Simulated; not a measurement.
**C2H7BClN: single points with varied inputs**

How do the results and run time of C2H7BClN respond when the settings are drawn wide?

Computed with an electronic-structure code, Gaussian basis. Level: the settings change from run to run.

**1. The molecule**

The geometry comes from an earlier relaxation with PBE0-D4 in a triple-zeta def2 set; it is a stationary point, not always the lowest conformer.

SMILES `CCB(N)Cl`, 12 atoms, charge 0, spin multiplicity 1.

Atoms are counted from 1 here; the program's logs count them from 0.

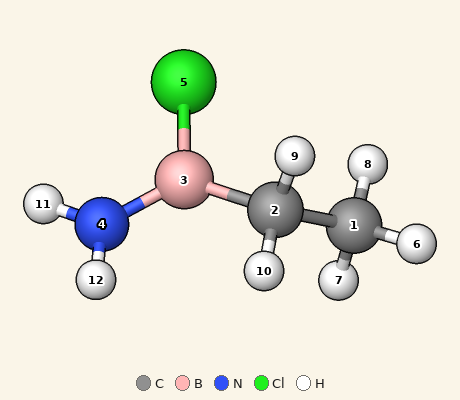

The structure; carbon grey, boron pink, nitrogen blue, chlorine green, hydrogen white; atoms are numbered from 1 in the order of the file.

**2. BLYP/aug-pcseg-2**

This run has charge -1, multiplicity 2.

in.yaml

```yaml
crystal:
  periodic: [false, false, false]
  atoms:
    - {symbol: C, position_ang: [-1.645908, 0.182586, -0.267950]}
    - {symbol: C, position_ang: [-0.252581, -0.328341, -0.633668]}
    - {symbol: B, position_ang: [0.910510, 0.330279, 0.187466]}
    - {symbol: N, position_ang: [1.852828, -0.394458, 0.905731]}
    - {symbol: Cl, position_ang: [1.066462, 2.109824, 0.213698]}
    - {symbol: H, position_ang: [-2.415661, -0.277927, -0.891359]}
    - {symbol: H, position_ang: [-1.889256, -0.037536, 0.774727]}
    - {symbol: H, position_ang: [-1.711931, 1.264652, -0.397272]}
    - {symbol: H, position_ang: [-0.065305, -0.122495, -1.695327]}
    - {symbol: H, position_ang: [-0.213888, -1.418596, -0.527529]}
    - {symbol: H, position_ang: [2.603567, 0.035743, 1.418000]}
    - {symbol: H, position_ang: [1.838063, -1.398732, 0.947683]}
basis:
  gaussian: {orbitals: aug-pcseg-2}
total_charge: -1
magnetization: {spin_polarized: true, initial_magnetization: 1}
hamiltonian: {xc: {name: BLYP}}
output: {forces: true}
```

Run with:

```
$ dft run in.yaml --threads 4 --pin off --events-out ev --progress --plain --max-ram 10444MiB
```

The log of the run (excerpt; [...] marks lines left out):

```text
Functional definition: BLYP
  name "BLYP"
  cite "Becke, Phys. Rev. A 38, 3098 (1988) doi:10.1103/PhysRevA.38.3098"
  cite "Lee, Yang & Parr, Phys. Rev. B 37, 785 (1988) doi:10.1103/PhysRevB.37.785"
[...]
1538 factors; their error is unknown
[...]
a density is far from that of the atoms, so the factors are made again for it
2440 factors; integrals over basis functions are off by at most 1.2e-3 eV
mean field -16880.02744556 eV, -620.3295669309 hartree, gradient 1.7e-5 eV, S^2 0.750019; 0 other end points of the search recorded, 0 dependent functions left out
[...]
reference -16880.02770875 eV, -620.3295766027 hartree; 25, 24 occupied and 370, 371 virtual orbitals, 2440 factors
Total energy: -16880.02770875 eV, -620.3295766027 hartree
Atom 0 at    -1.645908     0.182586    -0.267950 Å, force    -0.285401     0.078201     0.024701 eV/Å
Atom 1 at    -0.252581    -0.328341    -0.633668 Å, force     0.226268    -0.047397    -0.052657 eV/Å
Atom 2 at     0.910510     0.330279     0.187466 Å, force    -0.050193    -0.478071     0.032001 eV/Å
Atom 3 at     1.852828    -0.394458     0.905731 Å, force    -0.140390     0.192871    -0.105396 eV/Å
Atom 4 at     1.066462     2.109824     0.213698 Å, force     0.082696     0.810673    -0.030258 eV/Å
Atom 5 at    -2.415661    -0.277927    -0.891359 Å, force    -0.187694    -0.081731    -0.111602 eV/Å
Atom 6 at    -1.889256    -0.037536     0.774727 Å, force    -0.060077    -0.044731     0.171059 eV/Å
Atom 7 at    -1.711931     1.264652    -0.397272 Å, force    -0.057572     0.166141    -0.019331 eV/Å
Atom 8 at    -0.065305    -0.122495    -1.695327 Å, force     0.002056     0.005462    -0.233901 eV/Å
Atom 9 at    -0.213888    -1.418596    -0.527529 Å, force     0.015712    -0.160909    -0.000078 eV/Å
Atom 10 at     2.603567     0.035743     1.418000 Å, force     0.388419     0.098614     0.251203 eV/Å
Atom 11 at     1.838063    -1.398732     0.947683 Å, force     0.066176    -0.539123     0.074261 eV/Å
Dipole moment:    -0.470876     1.394509    -0.239996 e Å
```

It took 37 s on 4 threads of AMD EPYC 9R45, shared host; peak memory 2.9 GiB.

Largest force 0.815 eV/Å, ⟨S²⟩ 0.750.

**3. B3LYP/aug-pcseg-2**

Options: charge -1, multiplicity 2, coordinates scaled by 1.05, a grid of angular degree 23, the search for lower states set to off.

in.yaml

```yaml
crystal:
  periodic: [false, false, false]
  atoms:
    - {symbol: C, position_ang: [-1.728204, 0.191716, -0.281348]}
    - {symbol: C, position_ang: [-0.265210, -0.344758, -0.665351]}
    - {symbol: B, position_ang: [0.956035, 0.346793, 0.196840]}
    - {symbol: N, position_ang: [1.945469, -0.414181, 0.951017]}
    - {symbol: Cl, position_ang: [1.119785, 2.215315, 0.224383]}
    - {symbol: H, position_ang: [-2.536444, -0.291823, -0.935927]}
    - {symbol: H, position_ang: [-1.983719, -0.039413, 0.813464]}
    - {symbol: H, position_ang: [-1.797528, 1.327885, -0.417136]}
    - {symbol: H, position_ang: [-0.068570, -0.128620, -1.780093]}
    - {symbol: H, position_ang: [-0.224582, -1.489526, -0.553906]}
    - {symbol: H, position_ang: [2.733746, 0.037530, 1.488899]}
    - {symbol: H, position_ang: [1.929966, -1.468669, 0.995067]}
basis:
  gaussian: {orbitals: aug-pcseg-2, final_grid: {core_spheres: 8, valence_spheres: 7, degree: 23}}
total_charge: -1
magnetization: {spin_polarized: true, initial_magnetization: 1}
hamiltonian: {xc: {name: B3LYP}}
scf: {lower_state_search: off}
```

Same command.

The log of the run (excerpt; [...] marks lines left out):

```text
Functional definition: B3LYP
  name "B3LYP"
  cite "Stephens, Devlin, Chabalowski & Frisch, J. Phys. Chem. 98, 11623 (1994) doi:10.1021/j100096a001"
  cite "Becke, Phys. Rev. A 38, 3098 (1988) doi:10.1103/PhysRevA.38.3098"
  cite "Lee, Yang & Parr, Phys. Rev. B 37, 785 (1988) doi:10.1103/PhysRevB.37.785"
  cite "Vosko, Wilk & Nusair, Can. J. Phys. 58, 1200 (1980) doi:10.1139/p80-159"
[...]
1550 factors; their error is unknown
[...]
a density is far from that of the atoms, so the factors are made again for it
2445 factors; integrals over basis functions are off by at most 8.3e-4 eV
mean field -16882.50957835 eV, -620.4207836283 hartree, gradient 3.6e-6 eV, S^2 0.750036; 0 other end points of the search recorded, 0 dependent functions left out
reference -16882.50978858 eV, -620.4207913541 hartree; 25, 24 occupied and 370, 371 virtual orbitals, 2445 factors
Total energy: -16882.50978858 eV, -620.4207913541 hartree
Checks for a lower state left out: stability, starts, cluster_reference, orbital_swaps, neighbouring_geometries, increment
```

Run time: 8.5 s. Hardware: 4 threads of AMD EPYC 9R45, shared host; peak memory 2.1 GiB.

⟨S²⟩ 0.750.

**4. r2SCANh/6-31G***

This run has charge +1, multiplicity 2, restricted open-shell orbitals, relativity set to none, the search for lower states set to light.

in.yaml

```yaml
crystal:
  periodic: [false, false, false]
  atoms:
    - {symbol: C, position_ang: [-1.645908, 0.182586, -0.267950]}
    - {symbol: C, position_ang: [-0.252581, -0.328341, -0.633668]}
    - {symbol: B, position_ang: [0.910510, 0.330279, 0.187466]}
    - {symbol: N, position_ang: [1.852828, -0.394458, 0.905731]}
    - {symbol: Cl, position_ang: [1.066462, 2.109824, 0.213698]}
    - {symbol: H, position_ang: [-2.415661, -0.277927, -0.891359]}
    - {symbol: H, position_ang: [-1.889256, -0.037536, 0.774727]}
    - {symbol: H, position_ang: [-1.711931, 1.264652, -0.397272]}
    - {symbol: H, position_ang: [-0.065305, -0.122495, -1.695327]}
    - {symbol: H, position_ang: [-0.213888, -1.418596, -0.527529]}
    - {symbol: H, position_ang: [2.603567, 0.035743, 1.418000]}
    - {symbol: H, position_ang: [1.838063, -1.398732, 0.947683]}
basis:
  gaussian: {orbitals: "6-31G*"}
total_charge: 1
magnetization: {spin_polarized: false, initial_magnetization: 1}
hamiltonian: {xc: {name: r2SCANh}, pseudopotentials: {relativity: none}}
scf: {lower_state_search: light}
```

Same command.

The log of the run (excerpt; [...] marks lines left out):

```text
Functional definition: r2SCANh
  name "r2SCANh"
  cite "Bursch, Neugebauer, Ehlert & Grimme, J. Chem. Phys. 156, 134105 (2022) doi:10.1063/5.0086040"
  cite "Furness, Kaplan, Ning, Perdew & Sun, J. Phys. Chem. Lett. 11, 8208 (2020) doi:10.1021/acs.jpclett.0c02405"
  cite "Furness, Kaplan, Ning, Perdew & Sun, J. Phys. Chem. Lett. 11, 9248 (2020) doi:10.1021/acs.jpclett.0c03077"
  parent r2scan
[...]
954 factors; integrals over basis functions are off by at most 8.2e-4 eV
[...]
mean field -16865.50623262 eV, -619.7959221979 hartree, gradient 3.2e-6 eV, S^2 0.750000; 19 other end points of the search recorded, 0 dependent functions left out
reference -16865.50623970 eV, -619.7959224581 hartree; 24, 23 occupied and 69, 70 virtual orbitals, 954 factors
Total energy: -16865.50623970 eV, -619.7959224581 hartree
```

It took 5.5 s on 4 threads of AMD EPYC 9R45, shared host; peak memory 0.36 GiB.

**5. SVWN5/cc-pVTZ**

Options: unrestricted orbitals, high accuracy.

in.yaml: that of step 4 with these lines changed.

```diff
@@ -16,6 +16,6 @@
 basis:
-  gaussian: {orbitals: "6-31G*"}
-total_charge: 1
-magnetization: {spin_polarized: false, initial_magnetization: 1}
-hamiltonian: {xc: {name: r2SCANh}, pseudopotentials: {relativity: none}}
-scf: {lower_state_search: light}
+  gaussian: {orbitals: cc-pVTZ}
+magnetization: {spin_polarized: true, initial_magnetization: 0}
+hamiltonian: {xc: {name: SVWN5}}
+accuracy: high
+output: {forces: true}
```

Launched as before.

The log of the run (excerpt; [...] marks lines left out):

```text
Functional definition: SVWN5
  name "SVWN5"
  cite "Dirac, Proc. Camb. Phil. Soc. 26, 376 (1930) doi:10.1017/S0305004100016108"
  cite "Slater, Phys. Rev. 81, 385 (1951) doi:10.1103/PhysRev.81.385"
  cite "Vosko, Wilk & Nusair, Can. J. Phys. 58, 1200 (1980) doi:10.1139/p80-159"
[...]
4527 factors; integrals over basis functions are off by at most 1.2e-8 eV
[...]
mean field -16801.50734901 eV, -617.4440066055 hartree, gradient 5.2e-8 eV, S^2 0.000000; 0 other end points of the search recorded, 0 dependent functions left out
[...]
reference -16801.50735280 eV, -617.4440067448 hartree; 24, 24 occupied and 228, 228 virtual orbitals, 4527 factors
Total energy: -16801.50735280 eV, -617.4440067448 hartree
Atom 0 at    -1.645908     0.182586    -0.267950 Å, force     0.479408    -0.188997    -0.116761 eV/Å
Atom 1 at    -0.252581    -0.328341    -0.633668 Å, force    -0.055856     0.384786     0.431071 eV/Å
Atom 2 at     0.910510     0.330279     0.187466 Å, force    -0.102512    -0.044204    -0.073178 eV/Å
Atom 3 at     1.852828    -0.394458     0.905731 Å, force    -0.447000     0.345714    -0.337826 eV/Å
Atom 4 at     1.066462     2.109824     0.213698 Å, force    -0.048911    -0.183377     0.001450 eV/Å
Atom 5 at    -2.415661    -0.277927    -0.891359 Å, force    -0.196088    -0.104914    -0.152846 eV/Å
Atom 6 at    -1.889256    -0.037536     0.774727 Å, force    -0.055350    -0.045456     0.253373 eV/Å
Atom 7 at    -1.711931     1.264652    -0.397272 Å, force     0.010538     0.305412    -0.024870 eV/Å
Atom 8 at    -0.065305    -0.122495    -1.695327 Å, force     0.050660     0.055217    -0.262875 eV/Å
Atom 9 at    -0.213888    -1.418596    -0.527529 Å, force     0.029273    -0.276028     0.030100 eV/Å
Atom 10 at     2.603567     0.035743     1.418000 Å, force     0.374098     0.261005     0.252148 eV/Å
Atom 11 at     1.838063    -1.398732     0.947683 Å, force    -0.038260    -0.509157     0.000216 eV/Å
Dipole moment:     0.170204    -0.501100     0.137240 e Å
```

It took 6 s on 4 threads of AMD EPYC 9R45, shared host; peak memory 1.8 GiB.

Largest force 0.658 eV/Å, dipole 2.63 D, ⟨S²⟩ 0.000.

**6. CCSD/def2-SVP**

This run has atoms shaken by 0.15 Å, correlated electrons set to outside_noble_gas, 4 DIIS vectors, the search for lower states set to light.

in.yaml

```yaml
crystal:
  periodic: [false, false, false]
  atoms:
    - {symbol: C, position_ang: [-1.650305, 0.021262, -0.435304]}
    - {symbol: C, position_ang: [-0.306183, -0.435686, -0.842790]}
    - {symbol: B, position_ang: [1.008473, 0.198453, 0.120348]}
    - {symbol: N, position_ang: [1.913279, -0.640535, 1.268545]}
    - {symbol: Cl, position_ang: [1.039632, 1.883512, 0.083887]}
    - {symbol: H, position_ang: [-2.665904, -0.339602, -1.243667]}
    - {symbol: H, position_ang: [-1.832510, 0.193073, 0.686031]}
    - {symbol: H, position_ang: [-1.561267, 1.307208, -0.613492]}
    - {symbol: H, position_ang: [-0.029564, -0.623851, -1.679469]}
    - {symbol: H, position_ang: [-0.267821, -1.627959, -0.733496]}
    - {symbol: H, position_ang: [2.397737, -0.161838, 1.617099]}
    - {symbol: H, position_ang: [1.919539, -1.502888, 0.846265]}
basis:
  gaussian: {orbitals: def2-SVP}
hamiltonian: {xc: {name: HF}}
correlation: {method: ccsd, electrons: outside_noble_gas, diis_vectors: 4}
scf: {lower_state_search: light}
```

The command is unchanged.

The log of the run (excerpt; [...] marks lines left out):

```text
Functional definition: HF
  name "HF"
  cite "Fock, Z. Phys. 61, 126 (1930) doi:10.1007/BF01340294"
  parent pbe
[...]
1102 factors; integrals over basis functions are off by at most 1.3e-3 eV
[...]
mean field -16816.39143210 eV, -617.9909865701 hartree, gradient 9.4e-6 eV, S^2 0.000000; 0 other end points of the search recorded, 0 dependent functions left out
9 core orbitals not correlated: weight in the atoms' cores, before any rotation towards them, 1.000 or more for the frozen orbitals, at most 0.000 for the correlated occupied ones
reference -16816.39143210 eV, -617.9909865701 hartree; 15, 15 occupied and 85, 85 virtual orbitals, 1102 factors
second order -18.69279794 eV of doubles, -0.00000000 eV of singles
cycle   1  -19.64805847 eV  change   -9.6e-1 eV  update   1.0e-1
[...]
cycle  11  -20.26707803 eV  change   -1.1e-5 eV  update   8.8e-6
Total energy: -16836.65851013 eV, -618.7357879501 hartree
```

Run time: 1.2 s. Hardware: 4 threads of AMD EPYC 9R45, shared host; peak memory 0.53 GiB.

T1 0.014.

[end of part 1 of 2]
